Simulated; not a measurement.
# Zr₂ (triplet): PBE, BLYP, r2SCAN, B97M-V, PBE0 over vertical spin and charge gaps, def2-QZVPP

How well do these functionals follow the top wave-function level for Zr₂ (triplet) over vertical spin and charge gaps?

The runs use an electronic-structure code, Gaussian basis; def2-QZVPP, all electrons in the functionals.

The runs, in order: PBE, BLYP, r2SCAN, B97M-V, PBE0, at charge 0, triplet; charge 0, singlet; charge 0, quintet; charge 1, doublet; charge 1, quartet.

2 further runs of the same task are left out: 2 set aside as unsound or not needed. Runs told in other sessions of the task aren't counted.

### 1 The geometry

The geometry is a PBE0/def2-TZVP stationary point (not a proven minimum). No spin-orbit coupling is included. Elements past krypton take def2 core potentials.

2 atoms, charge 0, spin multiplicity 3.

Atoms are counted from 1 here; the program's logs count them from 0.

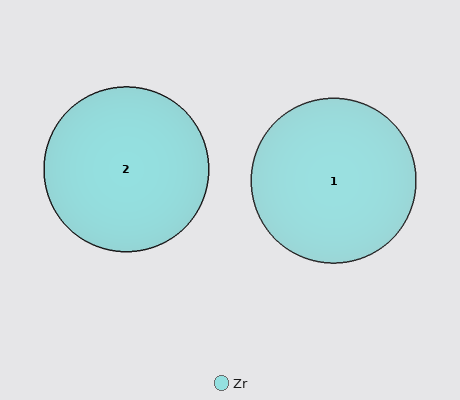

The structure; zirconium light teal; atoms are numbered from 1 in the order of the file.

No dispersion term is added; B97M-V holds VV10 nonlocal correlation.

The geometry shown and the zero of energy belong to the point charge 0, triplet. The yardstick, UCCSD(T), and other wave-function levels (R restricted, U unrestricted, valence and pair active spaces) come from earlier runs.

### 2 PBE, charge 0, triplet

The input, in.yaml:

```yaml
crystal:
  periodic: [false, false, false]
  atoms:
    - {symbol: Zr, position_ang: [0.000000, 0.000000, 0.000000]}
    - {symbol: Zr, position_ang: [0.000000, 0.000000, 2.228000]}
basis:
  gaussian: {orbitals: "def2-QZVPP.json"}
magnetization: {spin_polarized: true, initial_magnetization: 2}
hamiltonian: {xc: {name: PBE}}
output: {orbitals: {seedname: orbitals}}
```

Run with:

```sh
$ dft run in.yaml --threads 2 --pin off --events-out ev --progress --plain --max-ram 24576MiB --backend cuda --devices 0, --max-vram 18GiB
```

The program printed:

```text
Functional definition: PBE
  name "PBE"
  cite "Perdew, Burke & Ernzerhof, Phys. Rev. Lett. 77, 3865 (1996) doi:10.1103/PhysRevLett.77.3865"
  parent pbe
  parameter kappa = 0.804
  parameter beta = 0.06672455060314922
  exchange = pbe_x(kappa = kappa, mu = beta*pi^2/3)
  correlation = pbe_c(beta = beta)
740 factors; their error is unknown
mean field evaluation 1: about -2542.2790 eV, gradient 4.9e1 eV
mean field evaluation 2: about -2446.6819 eV, gradient 1.0e2 eV
mean field evaluation 4: about -2552.9304 eV, gradient 1.9e1 eV
mean field evaluation 8: about -2556.2662 eV, gradient 2.6e0 eV
mean field evaluation 16: about -2556.3033 eV, gradient 2.0e-3 eV
mean field evaluation 32: about -2555.1430 eV, gradient 6.1e0 eV
mean field evaluation 64: about -2556.2983 eV, gradient 4.5e-1 eV
mean field evaluation 96: about -2555.6730 eV, gradient 8.0e-5 eV
mean field evaluation 128: about -2555.7253 eV, gradient 5.3e-1 eV
mean field evaluation 160: about -2553.9839 eV, gradient 1.1e1 eV
mean field evaluation 192: about -2554.6133 eV, gradient 6.0e-1 eV
mean field -2556.30326490 eV, -93.9424122603 hartree, gradient 4.5e-6 eV, S^2 2.002048; 11 other end points of the search recorded, 0 dependent functions left out
reference -2556.30329721 eV, -93.9424134478 hartree; 13, 11 occupied and 149, 151 virtual orbitals, 740 factors
Total energy: -2556.30329721 eV, -93.9424134478 hartree
```

Run time: 36 s. Hardware: 1 × H100 (card shared with other runs) with 2 threads of AMD EPYC 7R13, shared host; peak host memory 0.84 GiB.

From the report: ⟨S²⟩ of the determinant 2.002 (pure triplet: 2.00).

### 3 PBE, charge 0, singlet

in.yaml, as its differences from that of step 2:

```diff
@@ -7,3 +7,3 @@
   gaussian: {orbitals: "def2-QZVPP.json"}
-magnetization: {spin_polarized: true, initial_magnetization: 2}
+magnetization: {spin_polarized: true, initial_magnetization: 0}
 hamiltonian: {xc: {name: PBE}}
```

Launched as before.

The program printed, shortened:

```text
Functional definition: PBE
  name "PBE"
  cite "Perdew, Burke & Ernzerhof, Phys. Rev. Lett. 77, 3865 (1996) doi:10.1103/PhysRevLett.77.3865"
  parent pbe
[...]
740 factors; their error is unknown
[...]
mean field -2556.20142891 eV, -93.9386698567 hartree, gradient 1.4e-6 eV, S^2 1.008859; 23 other end points of the search recorded, 0 dependent functions left out
reference -2556.20146186 eV, -93.9386710678 hartree; 12, 12 occupied and 150, 150 virtual orbitals, 740 factors
Total energy: -2556.20146186 eV, -93.9386710678 hartree
```

Wall time 36 s (1 × H100 (card shared with other runs) with 2 threads of AMD EPYC 7R13, shared host); peak host memory 0.85 GiB.

From the report: ⟨S²⟩ of the determinant 1.009 (pure singlet: 0.00). The determinant of PBE (⟨S²⟩ 1.01) is far from a pure spin state, so its energy mixes those of several spin states; that is harmless only where they are near-degenerate.

From charge 0, triplet: +9.8 kJ/mol.

### 4 PBE, charge 0, quintet

in.yaml, as its differences from that of step 3:

```diff
@@ -7,3 +7,3 @@
   gaussian: {orbitals: "def2-QZVPP.json"}
-magnetization: {spin_polarized: true, initial_magnetization: 0}
+magnetization: {spin_polarized: true, initial_magnetization: 4}
 hamiltonian: {xc: {name: PBE}}
```

Same command.

The program printed, shortened:

```text
Functional definition: PBE
  name "PBE"
  cite "Perdew, Burke & Ernzerhof, Phys. Rev. Lett. 77, 3865 (1996) doi:10.1103/PhysRevLett.77.3865"
  parent pbe
[...]
740 factors; their error is unknown
[...]
mean field -2555.80503537 eV, -93.9241026631 hartree, gradient 5.8e-6 eV, S^2 6.007551; 15 other end points of the search recorded, 0 dependent functions left out
reference -2555.80506713 eV, -93.9241038300 hartree; 14, 10 occupied and 148, 152 virtual orbitals, 740 factors
Total energy: -2555.80506713 eV, -93.9241038300 hartree
```

It took 20 s on 1 × H100 (card shared with other runs) with 2 threads of AMD EPYC 7R13, shared host; peak host memory 0.84 GiB.

From the report: ⟨S²⟩ of the determinant 6.008 (pure quintet: 6.00).

From charge 0, triplet: +48.1 kJ/mol.

### 5 PBE, charge 1, doublet

in.yaml, as its differences from that of step 4:

```diff
@@ -7,3 +7,4 @@
   gaussian: {orbitals: "def2-QZVPP.json"}
-magnetization: {spin_polarized: true, initial_magnetization: 4}
+total_charge: 1
+magnetization: {spin_polarized: true, initial_magnetization: 1}
 hamiltonian: {xc: {name: PBE}}
```

The command is unchanged.

The program printed, shortened:

```text
Functional definition: PBE
  name "PBE"
  cite "Perdew, Burke & Ernzerhof, Phys. Rev. Lett. 77, 3865 (1996) doi:10.1103/PhysRevLett.77.3865"
  parent pbe
[...]
740 factors; their error is unknown
[...]
mean field -2550.58176310 eV, -93.7321509476 hartree, gradient 4.3e-6 eV, S^2 0.917959; 11 other end points of the search recorded, 0 dependent functions left out
reference -2550.58180193 eV, -93.7321523744 hartree; 12, 11 occupied and 150, 151 virtual orbitals, 740 factors
Total energy: -2550.58180193 eV, -93.7321523744 hartree
```

It took 12 s on 1 × H100 (card shared with other runs) with 2 threads of AMD EPYC 7R13, shared host; peak host memory 0.83 GiB.

From the report: ⟨S²⟩ of the determinant 0.918 (pure doublet: 0.75).

From charge 0, triplet: +552.0 kJ/mol.

### 6 PBE, charge 1, quartet

in.yaml, as its differences from that of step 5:

```diff
@@ -8,3 +8,3 @@
 total_charge: 1
-magnetization: {spin_polarized: true, initial_magnetization: 1}
+magnetization: {spin_polarized: true, initial_magnetization: 3}
 hamiltonian: {xc: {name: PBE}}
```

Same command.

The program printed, shortened:

```text
Functional definition: PBE
  name "PBE"
  cite "Perdew, Burke & Ernzerhof, Phys. Rev. Lett. 77, 3865 (1996) doi:10.1103/PhysRevLett.77.3865"
  parent pbe
[...]
740 factors; their error is unknown
[...]
mean field -2550.24464688 eV, -93.7197621549 hartree, gradient 6.1e-6 eV, S^2 3.772088; 17 other end points of the search recorded, 0 dependent functions left out
reference -2550.24469166 eV, -93.7197638005 hartree; 13, 10 occupied and 149, 152 virtual orbitals, 740 factors
Total energy: -2550.24469166 eV, -93.7197638005 hartree
```

It took 17 s on 1 × H100 (card shared with other runs) with 2 threads of AMD EPYC 7R13, shared host; peak host memory 0.84 GiB.

From the report: ⟨S²⟩ of the determinant 3.772 (pure quartet: 3.75).

From charge 0, triplet: +584.6 kJ/mol.

### 7 BLYP, charge 0, triplet

The input, in.yaml:

```yaml
crystal:
  periodic: [false, false, false]
  atoms:
    - {symbol: Zr, position_ang: [0.000000, 0.000000, 0.000000]}
    - {symbol: Zr, position_ang: [0.000000, 0.000000, 2.228000]}
basis:
  gaussian: {orbitals: "def2-QZVPP.json"}
magnetization: {spin_polarized: true, initial_magnetization: 2}
hamiltonian: {xc: {name: BLYP}}
```

Same command.

The program printed, shortened:

```text
Functional definition: BLYP
  name "BLYP"
  cite "Becke, Phys. Rev. A 38, 3098 (1988) doi:10.1103/PhysRevA.38.3098"
  cite "Lee, Yang & Parr, Phys. Rev. B 37, 785 (1988) doi:10.1103/PhysRevB.37.785"
[...]
740 factors; their error is unknown
[...]
mean field -2554.08826860 eV, -93.8610126478 hartree, gradient 6.2e-6 eV, S^2 2.001614; 10 other end points of the search recorded, 0 dependent functions left out
reference -2554.08849244 eV, -93.8610208739 hartree; 13, 11 occupied and 149, 151 virtual orbitals, 740 factors
Total energy: -2554.08849244 eV, -93.8610208739 hartree
```

Run time: 14 s. Hardware: 1 × H100 (card shared with other runs) with 2 threads of AMD EPYC 7R13, shared host; peak host memory 0.84 GiB.

From the report: ⟨S²⟩ of the determinant 2.002 (pure triplet: 2.00).

### 8 BLYP, charge 0, singlet

in.yaml, as its differences from that of step 7:

```diff
@@ -7,3 +7,3 @@
   gaussian: {orbitals: "def2-QZVPP.json"}
-magnetization: {spin_polarized: true, initial_magnetization: 2}
+magnetization: {spin_polarized: true, initial_magnetization: 0}
 hamiltonian: {xc: {name: BLYP}}
```

The command is unchanged.

The program printed, shortened:

```text
Functional definition: BLYP
  name "BLYP"
  cite "Becke, Phys. Rev. A 38, 3098 (1988) doi:10.1103/PhysRevA.38.3098"
  cite "Lee, Yang & Parr, Phys. Rev. B 37, 785 (1988) doi:10.1103/PhysRevB.37.785"
[...]
740 factors; their error is unknown
[...]
mean field -2553.99338083 eV, -93.8575255867 hartree, gradient 4.9e-6 eV, S^2 1.004124; 21 other end points of the search recorded, 0 dependent functions left out
reference -2553.99360532 eV, -93.8575338364 hartree; 12, 12 occupied and 150, 150 virtual orbitals, 740 factors
Total energy: -2553.99360532 eV, -93.8575338364 hartree
```

Run time: 26 s. Hardware: 1 × H100 (card shared with other runs) with 2 threads of AMD EPYC 7R13, shared host; peak host memory 0.86 GiB.

From the report: ⟨S²⟩ of the determinant 1.004 (pure singlet: 0.00). The determinant of BLYP (⟨S²⟩ 1.00) is far from a pure spin state, so its energy mixes those of several spin states; that is harmless only where they are near-degenerate.

From charge 0, triplet: +9.2 kJ/mol.

### 9 BLYP, charge 0, quintet

in.yaml, as its differences from that of step 8:

```diff
@@ -7,3 +7,3 @@
   gaussian: {orbitals: "def2-QZVPP.json"}
-magnetization: {spin_polarized: true, initial_magnetization: 0}
+magnetization: {spin_polarized: true, initial_magnetization: 4}
 hamiltonian: {xc: {name: BLYP}}
```

The command is unchanged.

The program printed, shortened:

```text
Functional definition: BLYP
  name "BLYP"
  cite "Becke, Phys. Rev. A 38, 3098 (1988) doi:10.1103/PhysRevA.38.3098"
  cite "Lee, Yang & Parr, Phys. Rev. B 37, 785 (1988) doi:10.1103/PhysRevB.37.785"
[...]
740 factors; their error is unknown
[...]
mean field -2553.48755483 eV, -93.8389368240 hartree, gradient 2.6e-6 eV, S^2 6.005674; 13 other end points of the search recorded, 0 dependent functions left out
reference -2553.48777740 eV, -93.8389450033 hartree; 14, 10 occupied and 148, 152 virtual orbitals, 740 factors
Total energy: -2553.48777740 eV, -93.8389450033 hartree
```

Wall time 32 s (1 × H100 (card shared with other runs) with 2 threads of AMD EPYC 7R13, shared host); peak host memory 0.82 GiB.

From the report: ⟨S²⟩ of the determinant 6.006 (pure quintet: 6.00).

From charge 0, triplet: +58.0 kJ/mol.

### 10 BLYP, charge 1, doublet

in.yaml, as its differences from that of step 9:

```diff
@@ -7,3 +7,4 @@
   gaussian: {orbitals: "def2-QZVPP.json"}
-magnetization: {spin_polarized: true, initial_magnetization: 4}
+total_charge: 1
+magnetization: {spin_polarized: true, initial_magnetization: 1}
 hamiltonian: {xc: {name: BLYP}}
```

Same command.

The program printed, shortened:

```text
Functional definition: BLYP
  name "BLYP"
  cite "Becke, Phys. Rev. A 38, 3098 (1988) doi:10.1103/PhysRevA.38.3098"
  cite "Lee, Yang & Parr, Phys. Rev. B 37, 785 (1988) doi:10.1103/PhysRevB.37.785"
[...]
740 factors; their error is unknown
[...]
mean field -2548.49853331 eV, -93.6555936648 hartree, gradient 2.5e-6 eV, S^2 0.751342; 7 other end points of the search recorded, 0 dependent functions left out
reference -2548.49877782 eV, -93.6556026505 hartree; 12, 11 occupied and 150, 151 virtual orbitals, 740 factors
Total energy: -2548.49877782 eV, -93.6556026505 hartree
```

Run time: 15 s. Hardware: 1 × H100 (card shared with other runs) with 2 threads of AMD EPYC 7R13, shared host; peak host memory 0.84 GiB.

From the report: ⟨S²⟩ of the determinant 0.751 (pure doublet: 0.75).

From charge 0, triplet: +539.3 kJ/mol.

### 11 BLYP, charge 1, quartet

in.yaml, as its differences from that of step 10:

```diff
@@ -8,3 +8,3 @@
 total_charge: 1
-magnetization: {spin_polarized: true, initial_magnetization: 1}
+magnetization: {spin_polarized: true, initial_magnetization: 3}
 hamiltonian: {xc: {name: BLYP}}
```

Launched as before.

The program printed, shortened:

```text
Functional definition: BLYP
  name "BLYP"
  cite "Becke, Phys. Rev. A 38, 3098 (1988) doi:10.1103/PhysRevA.38.3098"
  cite "Lee, Yang & Parr, Phys. Rev. B 37, 785 (1988) doi:10.1103/PhysRevB.37.785"
[...]
740 factors; their error is unknown
[...]
mean field -2547.99691335 eV, -93.6371594714 hartree, gradient 4.6e-6 eV, S^2 3.779063; 17 other end points of the search recorded, 0 dependent functions left out
reference -2547.99716272 eV, -93.6371686355 hartree; 13, 10 occupied and 149, 152 virtual orbitals, 740 factors
Total energy: -2547.99716272 eV, -93.6371686355 hartree
```

Wall time 26 s (1 × H100 (card shared with other runs) with 2 threads of AMD EPYC 7R13, shared host); peak host memory 0.84 GiB.

From the report: ⟨S²⟩ of the determinant 3.779 (pure quartet: 3.75).

From charge 0, triplet: +587.7 kJ/mol.

### 12 r2SCAN, charge 0, triplet

The input, in.yaml:

```yaml
crystal:
  periodic: [false, false, false]
  atoms:
    - {symbol: Zr, position_ang: [0.000000, 0.000000, 0.000000]}
    - {symbol: Zr, position_ang: [0.000000, 0.000000, 2.228000]}
basis:
  gaussian: {orbitals: "def2-QZVPP.json"}
magnetization: {spin_polarized: true, initial_magnetization: 2}
hamiltonian: {xc: {name: r2SCAN}}
```

The command is unchanged.

The program printed, shortened:

```text
Functional definition: r2SCAN
  name "r2SCAN"
  cite "Furness, Kaplan, Ning, Perdew & Sun, J. Phys. Chem. Lett. 11, 8208 (2020) doi:10.1021/acs.jpclett.0c02405"
  cite "Furness, Kaplan, Ning, Perdew & Sun, J. Phys. Chem. Lett. 11, 9248 (2020) doi:10.1021/acs.jpclett.0c03077"
  parent r2scan
[...]
740 factors; their error is unknown
[...]
mean field -2556.26022663 eV, -93.9408306331 hartree, gradient 8.8e-6 eV, S^2 2.005483; 21 other end points of the search recorded, 0 dependent functions left out
reference -2556.26025560 eV, -93.9408316980 hartree; 13, 11 occupied and 149, 151 virtual orbitals, 740 factors
Total energy: -2556.26025560 eV, -93.9408316980 hartree
```

It took 39 s on 1 × H100 (card shared with other runs) with 2 threads of AMD EPYC 7R13, shared host; peak host memory 0.92 GiB.

From the report: ⟨S²⟩ of the determinant 2.005 (pure triplet: 2.00).

### 13 r2SCAN, charge 0, singlet

in.yaml, as its differences from that of step 12:

```diff
@@ -7,3 +7,3 @@
   gaussian: {orbitals: "def2-QZVPP.json"}
-magnetization: {spin_polarized: true, initial_magnetization: 2}
+magnetization: {spin_polarized: true, initial_magnetization: 0}
 hamiltonian: {xc: {name: r2SCAN}}
```

The command is unchanged.

The program printed, shortened:

```text
Functional definition: r2SCAN
  name "r2SCAN"
  cite "Furness, Kaplan, Ning, Perdew & Sun, J. Phys. Chem. Lett. 11, 8208 (2020) doi:10.1021/acs.jpclett.0c02405"
  cite "Furness, Kaplan, Ning, Perdew & Sun, J. Phys. Chem. Lett. 11, 9248 (2020) doi:10.1021/acs.jpclett.0c03077"
  parent r2scan
[...]
740 factors; their error is unknown
[...]
mean field -2556.12021576 eV, -93.9356853286 hartree, gradient 1.2e-6 eV, S^2 1.009708; 29 other end points of the search recorded, 0 dependent functions left out
reference -2556.12024438 eV, -93.9356863805 hartree; 12, 12 occupied and 150, 150 virtual orbitals, 740 factors
Total energy: -2556.12024438 eV, -93.9356863805 hartree
```

It took 61 s on 1 × H100 (card shared with other runs) with 2 threads of AMD EPYC 7R13, shared host; peak host memory 0.92 GiB.

From the report: ⟨S²⟩ of the determinant 1.010 (pure singlet: 0.00). The determinant of r2SCAN (⟨S²⟩ 1.01) is far from a pure spin state, so its energy mixes those of several spin states; that is harmless only where they are near-degenerate.

From charge 0, triplet: +13.5 kJ/mol.

### 14 r2SCAN, charge 0, quintet

in.yaml, as its differences from that of step 13:

```diff
@@ -7,3 +7,3 @@
   gaussian: {orbitals: "def2-QZVPP.json"}
-magnetization: {spin_polarized: true, initial_magnetization: 0}
+magnetization: {spin_polarized: true, initial_magnetization: 4}
 hamiltonian: {xc: {name: r2SCAN}}
```

Launched as before.

The program printed, shortened:

```text
Functional definition: r2SCAN
  name "r2SCAN"
  cite "Furness, Kaplan, Ning, Perdew & Sun, J. Phys. Chem. Lett. 11, 8208 (2020) doi:10.1021/acs.jpclett.0c02405"
  cite "Furness, Kaplan, Ning, Perdew & Sun, J. Phys. Chem. Lett. 11, 9248 (2020) doi:10.1021/acs.jpclett.0c03077"
  parent r2scan
[...]
740 factors; their error is unknown
[...]
mean field -2555.78131549 eV, -93.9232309734 hartree, gradient 1.4e-6 eV, S^2 6.122740; 21 other end points of the search recorded, 0 dependent functions left out
reference -2555.78134519 eV, -93.9232320650 hartree; 14, 10 occupied and 148, 152 virtual orbitals, 740 factors
Total energy: -2555.78134519 eV, -93.9232320650 hartree
```

Run time: 49 s. Hardware: 1 × H100 (card shared with other runs) with 2 threads of AMD EPYC 7R13, shared host; peak host memory 0.92 GiB.

From the report: ⟨S²⟩ of the determinant 6.123 (pure quintet: 6.00).

From charge 0, triplet: +46.2 kJ/mol.

### 15 r2SCAN, charge 1, doublet

in.yaml, as its differences from that of step 14:

```diff
@@ -7,3 +7,4 @@
   gaussian: {orbitals: "def2-QZVPP.json"}
-magnetization: {spin_polarized: true, initial_magnetization: 4}
+total_charge: 1
+magnetization: {spin_polarized: true, initial_magnetization: 1}
 hamiltonian: {xc: {name: r2SCAN}}
```

The command is unchanged.

The program printed, shortened:

```text
Functional definition: r2SCAN
  name "r2SCAN"
  cite "Furness, Kaplan, Ning, Perdew & Sun, J. Phys. Chem. Lett. 11, 8208 (2020) doi:10.1021/acs.jpclett.0c02405"
  cite "Furness, Kaplan, Ning, Perdew & Sun, J. Phys. Chem. Lett. 11, 9248 (2020) doi:10.1021/acs.jpclett.0c03077"
  parent r2scan
[...]
740 factors; their error is unknown
[...]
mean field -2550.61436632 eV, -93.7333490936 hartree, gradient 8.7e-6 eV, S^2 1.395048; 28 other end points of the search recorded, 0 dependent functions left out
reference -2550.61439105 eV, -93.7333500024 hartree; 12, 11 occupied and 150, 151 virtual orbitals, 740 factors
Total energy: -2550.61439105 eV, -93.7333500024 hartree
```

Run time: 40 s. Hardware: 1 × H100 (card shared with other runs) with 2 threads of AMD EPYC 7R13, shared host; peak host memory 0.91 GiB.

From the report: ⟨S²⟩ of the determinant 1.395 (pure doublet: 0.75). The determinant of r2SCAN (⟨S²⟩ 1.40) is far from a pure spin state, so its energy mixes those of several spin states; that is harmless only where they are near-degenerate.

From charge 0, triplet: +544.7 kJ/mol.

### 16 r2SCAN, charge 1, quartet

in.yaml, as its differences from that of step 15:

```diff
@@ -8,3 +8,3 @@
 total_charge: 1
-magnetization: {spin_polarized: true, initial_magnetization: 1}
+magnetization: {spin_polarized: true, initial_magnetization: 3}
 hamiltonian: {xc: {name: r2SCAN}}
```

Launched as before.

The program printed, shortened:

```text
Functional definition: r2SCAN
  name "r2SCAN"
  cite "Furness, Kaplan, Ning, Perdew & Sun, J. Phys. Chem. Lett. 11, 8208 (2020) doi:10.1021/acs.jpclett.0c02405"
  cite "Furness, Kaplan, Ning, Perdew & Sun, J. Phys. Chem. Lett. 11, 9248 (2020) doi:10.1021/acs.jpclett.0c03077"
  parent r2scan
[...]
740 factors; their error is unknown
[...]
mean field -2550.49434756 eV, -93.7289384858 hartree, gradient 6.9e-6 eV, S^2 3.958972; 23 other end points of the search recorded, 0 dependent functions left out
reference -2550.49437218 eV, -93.7289393905 hartree; 13, 10 occupied and 149, 152 virtual orbitals, 740 factors
Total energy: -2550.49437218 eV, -93.7289393905 hartree
```

Wall time 43 s (1 × H100 (card shared with other runs) with 2 threads of AMD EPYC 7R13, shared host); peak host memory 0.92 GiB.

From the report: ⟨S²⟩ of the determinant 3.959 (pure quartet: 3.75).

From charge 0, triplet: +556.3 kJ/mol.

### 17 B97M-V, charge 0, triplet

The input, in.yaml:

```yaml
crystal:
  periodic: [false, false, false]
  atoms:
    - {symbol: Zr, position_ang: [0.000000, 0.000000, 0.000000]}
    - {symbol: Zr, position_ang: [0.000000, 0.000000, 2.228000]}
basis:
  gaussian: {orbitals: "def2-QZVPP.json"}
magnetization: {spin_polarized: true, initial_magnetization: 2}
hamiltonian: {xc: {name: B97M-V}}
```

Launched as before.

The program printed, shortened:

```text
Functional definition: B97M-V
  name "B97M-V"
  cite "Mardirossian & Head-Gordon, J. Chem. Phys. 142, 074111 (2015) doi:10.1063/1.4907719"
  cite "Becke, J. Chem. Phys. 107, 8554 (1997) doi:10.1063/1.475007"
  cite "Vydrov & Van Voorhis, J. Chem. Phys. 133, 244103 (2010) doi:10.1063/1.3521275"
  # Of w^i u^j: cxij and so on, Table III.
[...]
  gx(w, u) = cx00 + cx01*u + cx02*u^2 + (cx10 + cx11*u)*w
  gss(w, u) = css00 + css02*u^2 + css10*w + (css32*w^3 + css42*w^4)*u^2
  gos(w, u) = cos00 + cos01*u + cos03*u^3 + cos10*w + cos32*w^3*u^2
[...]
      + integral(e_c_pw_mod_opposite_spin*gos(b97_w_opposite, b97_u_opposite)) + vv10(b, c)
740 factors; their error is unknown
[...]
mean field -2555.44354637 eV, -93.9108181873 hartree, gradient 6.6e-6 eV, S^2 2.003093; 12 other end points of the search recorded, 0 dependent functions left out
reference -2555.44359471 eV, -93.9108199635 hartree; 13, 11 occupied and 149, 151 virtual orbitals, 740 factors
Total energy: -2555.44359471 eV, -93.9108199635 hartree
```

It took 31 s on 1 × H100 (card shared with other runs) with 2 threads of AMD EPYC 7R13, shared host; peak host memory 1.1 GiB.

From the report: ⟨S²⟩ of the determinant 2.003 (pure triplet: 2.00).

(Continued in part 2 of 2.)
